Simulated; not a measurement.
## Run report: LaBi, single-point calculation

- system: LaBi (Fm-3m, 2 atoms in the cell)
- method: DFT, r2SCAN, plane waves, PAW, no spin polarisation

The structure derives from a Materials Project entry.

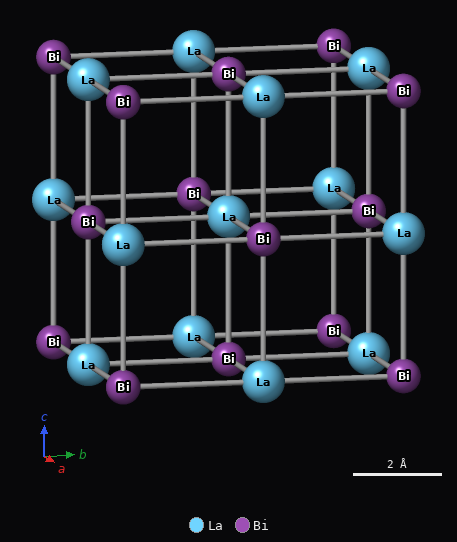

**Figure 1.** The input geometry (ball-and-stick view of the cell 4 times as large as that of the calculation, set on its symmetry axes, seen slightly off an axis). Near neighbours in the crystal (not all of them lie inside the picture): La has 6 Bi at 3.30 Å; Bi has 6 La at 3.30 Å.

**Results in brief**

| quantity | value |
| --- | --- |
| outcome | converged |
| space group (tolerance 0.01 Å) | Fm-3m (225) |
| electrons treated | 26 |
| free energy | −18678.3465 eV |
| Fermi energy | 10.100 eV |
| pressure | 1.61 GPa |
| largest force (length of the vector) | under 0.001 eV/Å |
| hardware | 1 thread of Arm Neoverse V1, 24 GiB of memory available, shared host |
| wall time | 20 s |
| peak memory | 0.64 GiB |

**Remarks**

Settings chosen away from the usual ones: scf.occupations.method = "cold", scf.occupations.width = 0.001. Warnings of the run: the field gradients leave out spin–orbit coupling. Spin–orbit coupling is left out, which matters for Bi.

**The input**
```yaml
crystal:
  lattice:
    - [0.0, 3.2979429299, 3.2979429299]
    - [3.2979429299, 0.0, 3.2979429299]
    - [3.2979429299, 3.2979429299, 0.0]
  atoms:
    - { symbol: La, position: [0.5, 0.5, 0.5] }
    - { symbol: Bi, position: [0.0, 0.0, 0.0] }
kpoints:
  mp_grid: { grid: [11, 11, 11] }
scf:
  occupations: { method: cold, width: 0.001 }
hamiltonian:
  xc: r2scan
  pseudopotentials: { kind: paw }
output:
  forces: true
  stress: true
  eigenvalues: true
  efg: { contact_densities: true }
  write_density: true
  write_potential: true
  elf: true
  volumetric_format: npy
```

Launched with:
```bash
dft run input.yaml --threads 1 --pin off --max-ram 2048MiB --backend cpu --events-out ev --progress --plain --runs-dir out
```

**Output**
```
La, Bi: output.efg is read without spin–orbit coupling, which moves field gradients at and beside such atoms by some per cent and up to a factor of two; PAW files take it under magnetization.noncollinear and magnetization.spin_orbit
Engine: dft, aarch64-unknown-linux-gnu
Pseudopotentials: kind: paw
Pseudopotential: La, paw, valence charge 11, recommended cutoff 500 eV (meta_gga), La.paw
Pseudopotential: Bi, paw, valence charge 15, recommended cutoff 500 eV (meta_gga), Bi.paw
Functional definition: r2SCAN
  parameter k0 = 0.174
  parameter k1 = 0.065
  parameter a1 = 4.9479
  exchange = r2scan_x(k0 = k0, k1 = k1, a1 = a1)
  correlation = r2scan_c
Crystal: 2 atoms, lattice volume = 71.740 Å³
Basis set: ecut = 500 eV, 1837 PW (Γ), exchange–correlation on 144×144×144 points (64 copies of the dense FFT grid, shifted against one another)
Bands: 17, of which v1, the nominal top of the filled ones, is band 13 counted from 1 (12 counted from 0)
Symmetry: 48 space group operations
Space group: Fm-3m (ITA 225), of the structure as read, at distance tolerance 4.2e-5 Å
k-points: 56 of 1331
Non-local potential: La, projectors of the file, l = 0: 3, l = 1: 2, l = 2: 2, l = 3: 3
Non-local potential: Bi, projectors of the file, l = 0: 2, l = 1: 2, l = 2: 2, l = 3: 2
PAW form: soft (Blöchl's): semilocal exchange-correlation on the pseudo side does not see the compensation charge
PAW frozen core: La, regenerated for the run's functional (the file was generated under x = pbe(κ = 0.804, μ = 0.2195149727645171), c = pbe(β = 0.06672455060314922))
PAW frozen core: Bi, regenerated for the run's functional (the file was generated under x = pbe(κ = 0.804, μ = 0.2195149727645171), c = pbe(β = 0.06672455060314922))
PAW one-centre angular grid: La, 974 points (default); XC on 160 Gauss nodes
PAW one-centre angular grid: Bi, 590 points (default); XC on 160 Gauss nodes
Initial density: superposition of atomic densities (neutral atoms: chi_scale 0, normalization atom), corrected by the library's trained network
Initial wavefunctions: pseudopotential atomic-orbital guess
Functional: x = r2scan, c = r2scan; τ floored in thin density (d = 2e-4 eV/Å³)
SCF iter   1: F=—  HF=-18678.329839 eV  |F-HF|=—  |Δ(HF+E_count)|=         —  Δρ=8.38e-3  dr2=1.12e-1  dr2_τ=5.76e-3  ethr=1.77e-3  ⟨swp⟩=5.1  Hψ=4180  notcnv=0
preconditioner: auto → none  [insulator: Δε(μ)=0.128 eV  Ē_g=6.210 eV  σ=0.001 eV  W_gap=0.74  n_scr=14 (ndim 8)  ℏωp=12.4 eV  f_vac=0.000  D(μ)=12.80/eV (n_scr^D=228)  ε∞_Penn≈5.0]
SCF iter   2: F=—  HF=-18678.347928 eV  |F-HF|=—  |Δ(HF+E_count)|=   1.81e-2  S|Δr|=    0.00e0  Δρ=2.69e-3  dr2=9.24e-3  dr2_τ=1.67e-3  ethr=4.33e-4  ⟨swp⟩=3.2  Hψ=2594  notcnv=0  defer=1
SCF iter   3: F=—  HF=-18678.345882 eV  |F-HF|=—  |Δ(HF+E_count)|=   2.05e-3  S|Δr|=    0.00e0  Δρ=1.28e-3  dr2=6.82e-4  dr2_τ=4.24e-5  ethr=3.55e-5  ⟨swp⟩=3.4  Hψ=2082  notcnv=0  defer=1
SCF iter   4: F=—  HF=-18678.346580 eV  |F-HF|=—  |Δ(HF+E_count)|=   6.99e-4  S|Δr|=    0.00e0  Δρ=3.13e-4  dr2=8.47e-5  dr2_τ=2.49e-6  ethr=2.62e-6  ⟨swp⟩=3.2  Hψ=2112  notcnv=0  defer=2
SCF iter   5: F=—  HF=-18678.346552 eV  |F-HF|=—  |Δ(HF+E_count)|=   2.83e-5  S|Δr|=    0.00e0  Δρ=8.15e-5  dr2=6.55e-6  dr2_τ=5.83e-8  ethr=3.26e-7  ⟨swp⟩=2.4  Hψ=1883  notcnv=0  defer=1
SCF iter   6: F=—  HF=-18678.346550 eV  |F-HF|=—  |Δ(HF+E_count)|=   2.07e-6  S|Δr|=    0.00e0  Δρ=2.56e-5  dr2=8.15e-7  dr2_τ=1.53e-8  ethr=2.52e-8  ⟨swp⟩=3.2  Hψ=2120  notcnv=0  defer=1
SCF iter   7: F=-18678.346550 eV  HF=-18678.346550 eV  |F-HF|=1.49e-8  |Δ(HF+E_count)|=   7.80e-8  S|Δr|=    0.00e0  Δρ=4.02e-6  dr2=2.29e-8  dr2_τ=3.50e-10  ethr=3.85e-10  ⟨swp⟩=8.1  Hψ=7514  notcnv=0
the search or the solves at the SCF's close seem to have found levels that the self-consistency loop had missed (the run counts 1). By its estimate they hold under 1e-12 electrons; where the run keeps them, the occupations were computed again with them
SCF 1 converged in 7 iterations: F = -18678.346550 eV  dr2 = 2.29e-8
  greatest PAW one-centre occupation: 0.984 electrons in one spin orbital (limit 2), on the Bi atom at site 1 (counted from 0), in its partial waves of l = 2
SCF converged after 7 iterations
Stability not checked: this state was not tested for a lower state beside it, because cold or Methfessel-Paxton smearing, or corrected tetrahedra, fill the levels in a way that the test cannot read (fill_not_monotonic; see scf.lower_state_search)
Free energy (F): -18678.346550 eV
Harris-Foulkes:  -18678.346550 eV  (|F-HF|=1.49e-8)
Internal energy: -18678.346548 eV  (E = F + TS)
E sigma→0 (E₀):  -18678.346549 eV
Entropy (-TS):   -0.000002 eV (-0.001 meV/atom)
Fermi energy:    10.099948 eV
--- Per-component energies (eV) ---
  E_band       = -161.482958
  E_kinetic    = 494.763103
  E_local      = -1953.251608  (includes V_loc(G=0)·N_el)
  E_nonlocal   = 652.611935
  E_hartree    = 650.710580
  E_xc         = -272.431287
  E_vxc        = -315.838122  (∫ρ·V_xc dr)
  E_paw        = -16127.540344  (= ΣΔE_a)
  E_vpaw       = -359.962676  (= ΣTr[D̂ρ^β])
  E_aug_tail   = -0.000281  (compensation charges beyond the density's cutoff)
  E_vtau       = 18.776166  (kinetic-family band-sum trace: ∫τ·v_τ [+ j·A + Jᵃ·Aᵃ] dr)
  E_ewald      = -2124.152705
  E_core_change = 0.944060  (= ΣΔE_core)
  E_smearing   = -0.000002  (= −TS)
  E_closure    = -0.000000  (closes the sum)
  Σ components = -18678.346550   (vs F -18678.346550, Δ=0.00e0)
--- Forces (eV/Å), atoms counted from 1 ---
  atom   1  La     0.00000000    -0.00000000    -0.00000000
  atom   2  Bi    -0.00000000     0.00000000     0.00000000
  max |Σ_I F_I| component: 1.41e-29 eV/Å
--- Stress (GPa, compression-positive) ---
        1.612524      -0.000000       0.000000
       -0.000000       1.612524       0.000000
        0.000000      -0.000000       1.612524
  P = ⅓ Tr σ = 1.6125 GPa (16.125 kbar)
--- PAW observables at the nuclei: V_zz in 10²¹ V/m², potentials from the cell's mean, atoms counted from 1 ---
  atom   1  La V_zz =    +0.000000   η = 0.0000   by run symmetry: forbidden
            electrostatic potential = -9874.524349 V   contact ρ = 2245793.999828 e/Å³
  atom   2  Bi V_zz =    +0.000000   η = 0.0000   by run symmetry: forbidden
            electrostatic potential = -17832.317211 V   contact ρ = 17898338.207902 e/Å³
--- Band table (eV; the first three rows and the last of 56) ---
  k-point 0: bands = ["-23.8303", "-12.2100", "-12.2100", "-12.1552", "-12.1552", "-12.1552", "-7.0328", "-7.0328", "-7.0328", "-0.7568", "10.2953", "10.2953", "10.2953", "11.5330", "11.5330", "11.5330", "12.1704"]
  k-point 1: bands = ["-23.8290", "-12.2116", "-12.2116", "-12.1552", "-12.1547", "-12.1547", "-7.0616", "-7.0294", "-7.0294", "-0.6784", "9.7630", "9.9905", "9.9905", "11.5679", "11.6290", "11.6290", "12.2532"]
  k-point 2: bands = ["-23.8254", "-12.2162", "-12.2162", "-12.1551", "-12.1533", "-12.1533", "-7.1366", "-7.0204", "-7.0204", "-0.4642", "8.7914", "9.4255", "9.4255", "11.5976", "11.8416", "11.8416", "12.3780"]
  k-point 55: bands = ["-23.8106", "-12.2213", "-12.1996", "-12.1527", "-12.1505", "-12.1430", "-7.1854", "-7.1849", "-7.0973", "-0.0646", "8.1056", "8.5063", "8.6428", "11.8298", "12.0581", "12.3663", "12.3804"]
```

**File rho_z.tsv**
```
# z_ang	rho[e/angstrom^3]
# format = dft-planar-average/11
# lattice	0.000000000	3.297942930	3.297942930
# lattice	3.297942930	0.000000000	3.297942930
# lattice	3.297942930	3.297942930	0.000000000
# sites	2
# site	57	3.297942930	3.297942930	3.297942930
# site	83	0.000000000	0.000000000	0.000000000
0.000000	6.603669e-1
0.129555	6.457026e-1
0.259111	6.041152e-1
0.388666	5.415203e-1
0.518222	4.657160e-1
0.647777	3.861193e-1
0.777333	3.135103e-1
0.906888	2.588244e-1
1.036443	2.291276e-1
1.165999	2.228722e-1
1.295554	2.324920e-1
1.425110	2.513333e-1
1.554665	2.741917e-1
1.684221	2.956062e-1
1.813776	3.123065e-1
1.943332	3.240063e-1
2.072887	3.315050e-1
2.202442	3.358089e-1
2.331998	3.372913e-1
2.461553	3.358089e-1
2.591109	3.315050e-1
2.720664	3.240063e-1
2.850220	3.123065e-1
2.979775	2.956062e-1
3.109330	2.741917e-1
3.238886	2.513333e-1
3.368441	2.324920e-1
3.497997	2.228722e-1
3.627552	2.291276e-1
3.757108	2.588244e-1
3.886663	3.135103e-1
4.016218	3.861193e-1
4.145774	4.657160e-1
4.275329	5.415203e-1
4.404885	6.041152e-1
4.534440	6.457026e-1
```

**File v_z.tsv**
```
# z_ang	v_es[eV]	v_tot[eV]
# format = dft-planar-average/11
# xc	r2scan
# density_cutoff_ev	2000
# datasets	La=:simpson_from_first_knot:soft:shift=0	Bi=:simpson_from_first_knot:soft:shift=0
# lattice	0.000000000	3.297942930	3.297942930
# lattice	3.297942930	0.000000000	3.297942930
# lattice	3.297942930	3.297942930	0.000000000
# sites	2
# site	57	3.297942930	3.297942930	3.297942930
# site	83	0.000000000	0.000000000	0.000000000
0.000000	1.446272e0	-9.261872e0
0.129555	1.612299e0	-9.051115e0
0.259111	2.108460e0	-8.462784e0
0.388666	2.916595e0	-7.528025e0
0.518222	3.974272e0	-6.288625e0
0.647777	5.159162e0	-4.885453e0
0.777333	6.287440e0	-3.519596e0
0.906888	7.155194e0	-2.480338e0
1.036443	7.608161e0	-1.981710e0
1.165999	7.591806e0	-2.009571e0
1.295554	7.137959e0	-2.519043e0
1.425110	6.372066e0	-3.384048e0
1.554665	5.468708e0	-4.362736e0
1.684221	4.604795e0	-5.275344e0
1.813776	3.918064e0	-5.971115e0
1.943332	3.467882e0	-6.369443e0
2.072887	3.243270e0	-6.543956e0
2.202442	3.172355e0	-6.585137e0
2.331998	3.163437e0	-6.577877e0
2.461553	3.172355e0	-6.585137e0
2.591109	3.243270e0	-6.543956e0
2.720664	3.467882e0	-6.369443e0
2.850220	3.918064e0	-5.971115e0
2.979775	4.604795e0	-5.275344e0
3.109330	5.468708e0	-4.362736e0
3.238886	6.372066e0	-3.384048e0
3.368441	7.137959e0	-2.519043e0
3.497997	7.591806e0	-2.009571e0
3.627552	7.608161e0	-1.981710e0
3.757108	7.155194e0	-2.480338e0
3.886663	6.287440e0	-3.519596e0
4.016218	5.159162e0	-4.885453e0
4.145774	3.974272e0	-6.288625e0
4.275329	2.916595e0	-7.528025e0
4.404885	2.108460e0	-8.462784e0
4.534440	1.612299e0	-9.051115e0
```

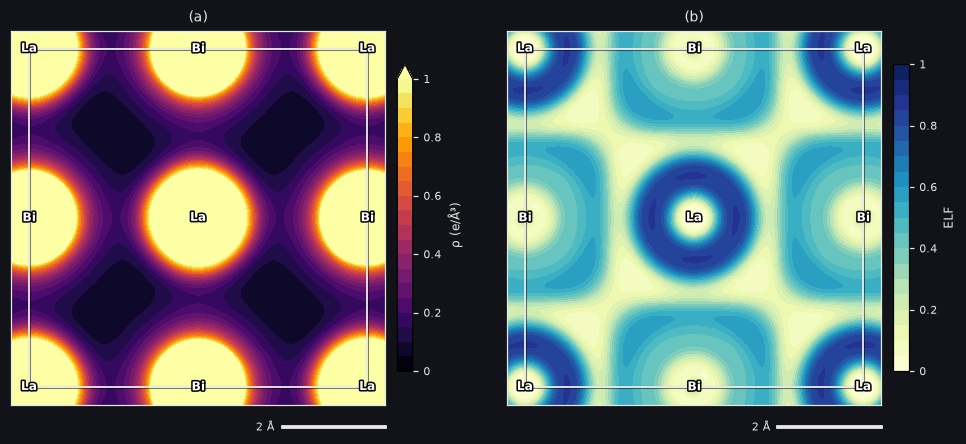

**Figure 2.** (a) valence electron density; (b) electron localisation function on the (010) plane of the conventional cell. The plane passes through La and Bi nuclei. La–Bi (3.30 Å): ρ at the midpoint is about 0.2 e/Å³; the ELF peaks at about 0.55 in the valence shell of Bi, 1.4 Å from its nucleus, and drops to about 0.20 between the two atoms. Away from the nuclei the density in this plane falls to 0.06 e/Å³ at its lowest. The strong features right at La lie inside the PAW spheres (semicore, d or f shells) and say nothing about bonding. In a PAW calculation such maps are meaningful between the atoms, not at the nuclei.
